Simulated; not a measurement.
# Nudged elastic band of CH$_{6}$Cl$_{2}$Si

CH$_{6}$Cl$_{2}$Si, computed with RKS PBE0-D4/def2-SVP.

Figures and captions count atoms from 1; the log counts them from 0 in places.

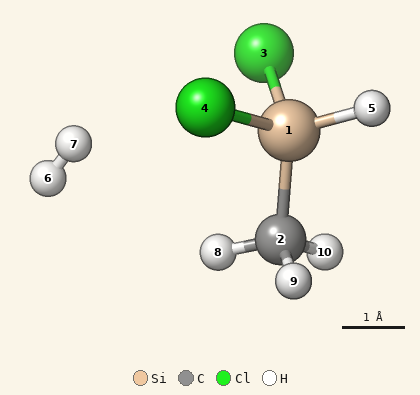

**Figure 1.** The structure as given in the input (ball-and-stick view, seen at a tilt; atoms are numbered from 1 in the order of the input). Bond lengths as drawn: Cl–Si 2.05 Å, C–H 1.09 Å, C–Si 1.85 Å, H–H 0.75 Å and H–Si 1.48 Å.

Input file:
```yaml
crystal:
  periodic: [false, false, false]
  atoms:
    - {symbol: Si, position_ang: [0.108122, 0.899711, -0.781622]}
    - {symbol: C, position_ang: [1.225658, -0.302785, 0.064215]}
    - {symbol: Cl, position_ang: [-1.279080, -0.110545, -1.902215]}
    - {symbol: Cl, position_ang: [-0.876192, 2.033516, 0.613323]}
    - {symbol: H, position_ang: [0.814288, 1.829367, -1.687027]}
    - {symbol: H, position_ang: [-2.131005, -1.633512, 1.733294]}
    - {symbol: H, position_ang: [-2.225406, -1.071855, 1.250599]}
    - {symbol: H, position_ang: [0.650209, -0.961296, 0.717623]}
    - {symbol: H, position_ang: [1.964191, 0.230800, 0.667130]}
    - {symbol: H, position_ang: [1.749114, -0.913303, -0.675318]}
basis:
  gaussian: {orbitals: def2-SVP}
hamiltonian: {xc: pbe0, dispersion: d4}
neb:
  images: 5
  climbing: true
  max_iterations: 40
  initial_path: idpp
  final_atoms:
    - {symbol: Si, position_ang: [-1.373849, 1.123167, -0.738855]}
    - {symbol: C, position_ang: [1.475622, -1.204814, 0.792012]}
    - {symbol: Cl, position_ang: [-2.421753, 0.724131, -2.444168]}
    - {symbol: Cl, position_ang: [-2.020385, 2.873951, 0.087056]}
    - {symbol: H, position_ang: [0.050872, 1.271413, -1.090485]}
    - {symbol: H, position_ang: [0.544669, -1.552936, 1.238711]}
    - {symbol: H, position_ang: [-1.618747, 0.034143, 0.225056]}
    - {symbol: H, position_ang: [2.304016, -1.803023, 1.170051]}
    - {symbol: H, position_ang: [1.637561, -0.158911, 1.052403]}
    - {symbol: H, position_ang: [1.421896, -1.307022, -0.291781]}
```

Launched with:
```bash
dft run in.yaml --threads 4 --pin off --events-out ev --progress --plain --max-ram 9574MiB
```

What the program printed:
```
Functional definition: PBE0
  name "PBE0"
  cite "Adamo & Barone, J. Chem. Phys. 110, 6158 (1999) doi:10.1063/1.478522"
  cite "Perdew, Burke & Ernzerhof, Phys. Rev. Lett. 77, 3865 (1996) doi:10.1103/PhysRevLett.77.3865"
  parent pbe
  parameter a = 0.25
  parameter kappa = 0.804
  parameter beta = 0.06672455060314922
  exchange = (1 - a)*pbe_x(kappa = kappa, mu = beta*pi^2/3) + a*exact_x
  correlation = pbe_c(beta = beta)
1005 factors; integrals over basis functions are off by at most 2.6e-4 eV
mean field evaluation 1: about -34032.1262 eV, gradient 4.0e1 eV
mean field evaluation 2: about -34031.2698 eV, gradient 4.2e1 eV
mean field evaluation 4: about -34036.0021 eV, gradient 1.0e0 eV
mean field evaluation 8: about -34036.0126 eV, gradient 5.2e-3 eV
mean field -34036.01256730 eV, -1250.8003914103 hartree, gradient 3.3e-5 eV, S^2 0.000000; 0 other end points of the search recorded, 0 dependent functions left out
the calculation of the forces begins
reference -34036.01259322 eV, -1250.8003923629 hartree; 30, 30 occupied and 68, 68 virtual orbitals, 1005 factors
1006 factors; integrals over basis functions are off by at most 1.0e-3 eV
mean field evaluation 16: about -34036.1785 eV, gradient 1.4e0 eV
mean field -34036.19056816 eV, -1250.8069328212 hartree, gradient 2.8e-5 eV, S^2 0.000000; 0 other end points of the search recorded, 0 dependent functions left out
[... from here on the field's lines of each further geometry are left out, up to the last ...]
WARN: NEB end point (image 0): max|allowed force component| = 4.074e-1 eV/Å (the criterion of neb.relax_end_points is 1.000e-2). That is over neb.f_tol: it is no minimum, so the barrier can be far off. Relax it first
WARN: NEB end point (image 6): max|allowed force component| = 3.000e-1 eV/Å (the criterion of neb.relax_end_points is 1.000e-2). That is over neb.f_tol: it is no minimum, so the barrier can be far off. Relax it first
NEB iter   1: max|band force component| = 3.546e0 eV/Å  barrier→ = 8.3897 eV  barrier← = 8.5216 eV  Δτ_max = 0.2000 Å  (180 SCF iters)
NEB iter   2: max|band force component| = 3.940e0 eV/Å  barrier→ = 6.7988 eV  barrier← = 6.9307 eV  Δτ_max = 0.2000 Å  (142 SCF iters)
NEB iter   3: max|band force component| = 7.075e0 eV/Å  barrier→ = 4.9152 eV  barrier← = 5.0470 eV  Δτ_max = 0.1007 Å  (141 SCF iters)
NEB iter   4: max|band force component| = 3.392e0 eV/Å  barrier→ = 4.3922 eV  barrier← = 4.5241 eV  Δτ_max = 0.2000 Å  (133 SCF iters)
NEB iter   5: max|band force component| = 2.826e0 eV/Å  barrier→ = 3.4123 eV  barrier← = 3.5442 eV  Δτ_max = 0.2000 Å  (136 SCF iters)
NEB iter   6: max|band force component| = 2.963e0 eV/Å  barrier→ = 3.1490 eV  barrier← = 3.2809 eV  Δτ_max = 0.1025 Å  (130 SCF iters)
NEB iter   7: max|band force component| = 1.058e0 eV/Å  barrier→ = 3.0872 eV  barrier← = 3.2191 eV  Δτ_max = 0.2000 Å  (128 SCF iters)
NEB iter   8: max|band force component| = 1.402e0 eV/Å  barrier→ = 3.0102 eV  barrier← = 3.1421 eV  Δτ_max = 0.1007 Å  (127 SCF iters)
NEB iter   9: max|band force component| = 7.481e-1 eV/Å  barrier→ = 2.8857 eV  barrier← = 3.0175 eV  Δτ_max = 0.2000 Å  (123 SCF iters)
NEB iter  10: max|band force component| = 6.294e-1 eV/Å  barrier→ = 2.9129 eV  barrier← = 3.0448 eV  Δτ_max = 0.1006 Å  (118 SCF iters)
NEB iter  11: max|band force component| = 5.232e-1 eV/Å  barrier→ = 3.0758 eV  barrier← = 3.2077 eV  Δτ_max = 0.0826 Å  (120 SCF iters)
NEB iter  12: max|band force component| = 5.039e-1 eV/Å  barrier→ = 3.0570 eV  barrier← = 3.1889 eV  Δτ_max = 0.1019 Å  (119 SCF iters)
NEB iter  13: max|band force component| = 8.389e-1 eV/Å  barrier→ = 3.0064 eV  barrier← = 3.1383 eV  CI = image 3  Δτ_max = 0.1014 Å  (122 SCF iters)
NEB iter  14: max|band force component| = 4.549e-1 eV/Å  barrier→ = 2.9326 eV  barrier← = 3.0645 eV  CI = image 3  Δτ_max = 0.0886 Å  (122 SCF iters)
NEB iter  15: max|band force component| = 2.051e-1 eV/Å  barrier→ = 2.8963 eV  barrier← = 3.0282 eV  CI = image 3  Δτ_max = 0.0648 Å  (116 SCF iters)
NEB iter  16: max|band force component| = 1.845e-1 eV/Å  barrier→ = 2.8807 eV  barrier← = 3.0126 eV  CI = image 3  Δτ_max = 0.0535 Å  (116 SCF iters)
NEB iter  17: max|band force component| = 1.151e-1 eV/Å  barrier→ = 2.8777 eV  barrier← = 3.0096 eV  CI = image 3  Δτ_max = 0.0294 Å  (119 SCF iters)
the calculation of the forces begins
reference -34033.17911397 eV, -1250.6962639210 hartree; 30, 30 occupied and 68, 68 virtual orbitals, 1005 factors
these checks for a lower state are left out or cut short: stability, starts, cluster_reference, orbital_swaps, neighbouring_geometries, increment
1007 factors; integrals over basis functions are off by at most 1.0e-3 eV
mean field evaluation 928: about -34033.1795 eV, gradient 9.1e-7 eV
mean field -34033.17948159 eV, -1250.6962774310 hartree, gradient 9.0e-7 eV, S^2 0.000000; 0 other end points of the search recorded, 0 dependent functions left out
the calculation of the forces begins
reference -34033.17950551 eV, -1250.6962783099 hartree; 30, 30 occupied and 68, 68 virtual orbitals, 1007 factors
NEB iter  18: max|band force component| = 4.115e-2 eV/Å  barrier→ = 2.8769 eV  barrier← = 3.0088 eV  CI = image 3  CI's point: of a kind that is not told: the force calls were inconclusive, a negative curvature could not be distinguished from the path's own, the only one lies far off the path, or fixed occupations may fill a level only in part  Δτ_max = 0.0000 Å  (873 SCF iters)
```

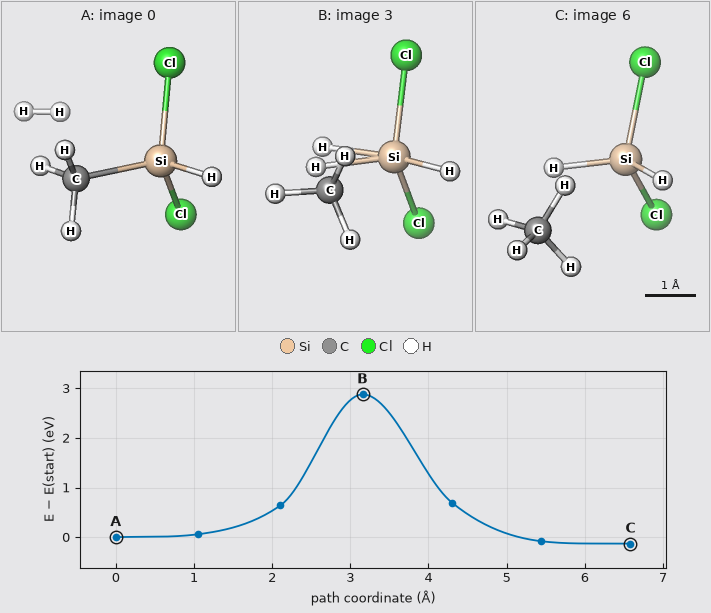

**Figure 2.** Images of the last band (counted from 0; ball-and-stick, seen at a tilt) above the energy along the path; the line is a cubic interpolation that uses the forces. The highest image is number 3, 2.877 eV above the start and 3.009 eV above the end (the climbing image); the end lies 0.132 eV below the start. The path is 6.58 Å long. The band converged in 18 iterations. The end points carry forces over 0.1 eV/Å, so they aren't fully relaxed minima and the barriers are approximate.

```
Total energy: -34033.33728885 eV, -1250.7020767408 hartree
Atom 0 at    -0.490709     0.634434    -0.472399 Å, force     0.008310     0.008041    -0.004305 eV/Å
Atom 1 at     0.875648    -0.689677     0.456009 Å, force     0.009999     0.040610    -0.045603 eV/Å
Atom 2 at    -1.520656    -0.059214    -2.143504 Å, force    -0.011704    -0.010661     0.006390 eV/Å
Atom 3 at    -1.049263     2.290627     0.655383 Å, force    -0.015340     0.011520     0.007842 eV/Å
Atom 4 at     0.672085     1.240601    -1.185105 Å, force     0.006755    -0.002269     0.005141 eV/Å
Atom 5 at    -0.508363    -0.596463     0.576489 Å, force    -0.012740    -0.006678     0.017449 eV/Å
Atom 6 at    -1.559928    -0.250297     0.447326 Å, force    -0.002139     0.004015    -0.016509 eV/Å
Atom 7 at     0.709060    -1.501473     1.188958 Å, force    -0.001250    -0.008407     0.006007 eV/Å
Atom 8 at     1.535939     0.057985     0.918440 Å, force     0.009708    -0.018175     0.013675 eV/Å
Atom 9 at     1.336087    -1.126425    -0.441594 Å, force     0.008402    -0.017996     0.009913 eV/Å
Dipole moment:     0.421000    -0.434575     0.303061 e Å
```

The last band as extended XYZ (Å, eV, eV/Å):
```
10
Properties=species:S:1:pos:R:3:forces:R:3 image=0 energy=-34036.21417
Si    0.1081    0.8997   -0.7816    0.1811   0.0407  -0.0619
C     1.2257   -0.3028    0.0642   -0.0842   0.1001  -0.0724
Cl   -1.2791   -0.1105   -1.9022   -0.2183  -0.1716  -0.1486
Cl   -0.8762    2.0335    0.6133   -0.1579   0.1499   0.2275
H     0.8143    1.8294   -1.6870    0.0880   0.0818  -0.0846
H    -2.1310   -1.6335    1.7333    0.0661  -0.3966   0.3410
H    -2.2254   -1.0719    1.2506   -0.0604   0.4074  -0.3518
H     0.6502   -0.9613    0.7176   -0.1546  -0.1775   0.1761
H     1.9642    0.2308    0.6671    0.1981   0.1325   0.1626
H     1.7491   -0.9133   -0.6753    0.1421  -0.1666  -0.1881
10
Properties=species:S:1:pos:R:3:forces:R:3 image=1 energy=-34036.15582
Si    0.0090    0.8090   -0.6867    0.0342   0.0328  -0.0268
C     1.1112   -0.4117    0.1759    0.0192   0.0191  -0.0174
Cl   -1.3958   -0.1494   -1.8605    0.0273  -0.0031   0.0049
Cl   -0.9737    2.0135    0.6727    0.0268  -0.0078  -0.0065
H     0.7829    1.7017   -1.5812    0.0230   0.0431  -0.0392
H    -1.5452   -1.1983    1.3236   -0.1036  -0.0676   0.0923
H    -2.0472   -0.7982    0.9186   -0.0567  -0.0497   0.0333
H     0.5628   -1.0907    0.8423   -0.0247   0.0406  -0.0344
H     1.8547    0.1388    0.7729    0.0284  -0.0073  -0.0043
H     1.6412   -1.0146   -0.5776    0.0261  -0.0002  -0.0020
10
Properties=species:S:1:pos:R:3:forces:R:3 image=2 energy=-34035.57546
Si   -0.1666    0.6800   -0.5584    0.4191   0.0428  -0.0986
C     0.9877   -0.5383    0.3065    0.0620   0.1655  -0.1506
Cl   -1.5057   -0.1043   -1.9341    0.0743  -0.0095   0.1748
Cl   -1.0728    2.0901    0.6614    0.0277  -0.1674  -0.0378
H     0.7553    1.4701   -1.3883    0.1733   0.2171  -0.2044
H    -1.0837   -0.8051    0.8464   -0.6653  -0.2008   0.2757
H    -1.7841   -0.5339    0.7223   -0.2658  -0.2407   0.2468
H     0.6484   -1.3028    1.0227   -0.1565   0.1942  -0.1477
H     1.7115    0.1041    0.8316    0.1677  -0.0135  -0.0397
H     1.5098   -1.0599   -0.5101    0.1633   0.0122  -0.0184
10
Properties=species:S:1:pos:R:3:forces:R:3 image=3 energy=-34033.33727
Si   -0.4907    0.6344   -0.4724    0.0083   0.0080  -0.0043
C     0.8756   -0.6897    0.4560    0.0100   0.0406  -0.0456
Cl   -1.5207   -0.0592   -2.1435   -0.0117  -0.0107   0.0064
Cl   -1.0493    2.2906    0.6554   -0.0153   0.0115   0.0078
H     0.6721    1.2406   -1.1851    0.0068  -0.0023   0.0051
H    -0.5084   -0.5965    0.5765   -0.0127  -0.0067   0.0174
H    -1.5599   -0.2503    0.4473   -0.0021   0.0040  -0.0165
H     0.7091   -1.5015    1.1890   -0.0013  -0.0084   0.0060
H     1.5359    0.0580    0.9184    0.0097  -0.0182   0.0137
H     1.3361   -1.1264   -0.4416    0.0084  -0.0180   0.0099
10
Properties=species:S:1:pos:R:3:forces:R:3 image=4 energy=-34035.51754
Si   -0.7935    0.8814   -0.6443   -0.4266   0.2686  -0.1653
C     0.9095   -0.9662    0.6954    0.0885  -0.2744   0.2315
Cl   -1.6031    0.3507   -2.4668   -0.2222   0.4002  -0.2900
Cl   -1.1212    2.6661    0.3399   -0.2144   0.3690  -0.2942
H     0.6505    0.9837   -0.9785   -0.1786  -0.2369   0.2172
H    -0.1596   -0.7259    0.6385    0.5128  -0.1873   0.0843
H    -1.5809   -0.0210    0.2317    0.0124   0.1625  -0.1605
H     0.9297   -1.7864    1.4119    0.4489  -0.3206   0.2155
H     1.4813   -0.1016    1.0592   -0.0120  -0.0951   0.0734
H     1.2873   -1.2807   -0.2870   -0.0088  -0.0859   0.0880
10
Properties=species:S:1:pos:R:3:forces:R:3 image=5 energy=-34036.29604
Si   -0.9166    1.1151   -0.8221   -0.0384   0.0384  -0.0311
C     0.9903   -1.2154    0.8930    0.0043  -0.0298   0.0239
Cl   -1.6986    0.8528   -2.7055   -0.0357   0.0859  -0.0350
Cl   -1.2525    3.0114   -0.1021   -0.0409   0.0555  -0.0681
H     0.5482    0.9225   -0.9135   -0.0283  -0.0079   0.0078
H    -0.0906   -1.0314    0.8803    0.0315  -0.0595   0.0459
H    -1.6168    0.1718    0.0791   -0.0056   0.0211  -0.0194
H     1.1981   -2.0401    1.5847    0.0779  -0.0371   0.0221
H     1.5113   -0.3070    1.2246    0.0173  -0.0317   0.0290
H     1.3270   -1.4797   -0.1185    0.0178  -0.0350   0.0249
10
Properties=species:S:1:pos:R:3:forces:R:3 image=6 energy=-34036.34605
Si   -0.9632    1.3356   -0.9917    0.1000  -0.1317   0.0973
C     1.0352   -1.4331    1.0636   -0.0096   0.0127  -0.0093
Cl   -1.7605    1.0658   -2.8510   -0.1270  -0.0421  -0.2951
Cl   -1.3664    3.2214   -0.3235   -0.0648   0.3000   0.1054
H     0.5002    1.1762   -1.0838    0.1512  -0.0301   0.0016
H    -0.0105   -1.5633    1.3411   -0.2855  -0.0354   0.0756
H    -1.5907    0.3700   -0.0702   -0.0494  -0.1088   0.1001
H     1.6439   -2.1646    1.5939    0.1663  -0.1992   0.1443
H     1.3624   -0.4287    1.3321    0.0884   0.2738   0.0727
H     1.1494   -1.5792   -0.0105    0.0304  -0.0393  -0.2926
```

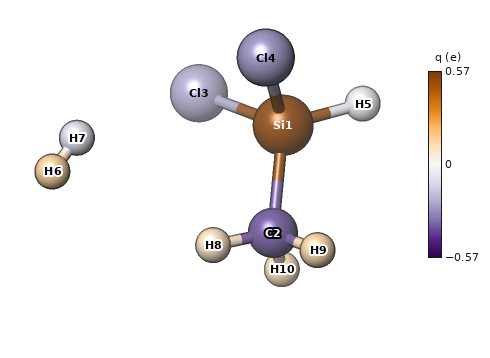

**Figure 3.** Mulliken charges, as the colour of each atom (ball-and-stick view, seen at a tilt; atoms are numbered from 1 in the order of the input). By element: Si +0.55, C −0.39, Cl −0.26 and H −0.07 to +0.14 e.

Results in brief:

```csv
quantity,value
outcome,converged
"highest image above the start",2.877 eV
"highest image above the end",3.009 eV
dipole moment (one image of the band),3.25 D
hardware,"4 threads of AMD EPYC, 15 GiB of memory available, shared host"
wall time,56 s (CPU time 3.3 min)
peak memory,0.55 GiB
```
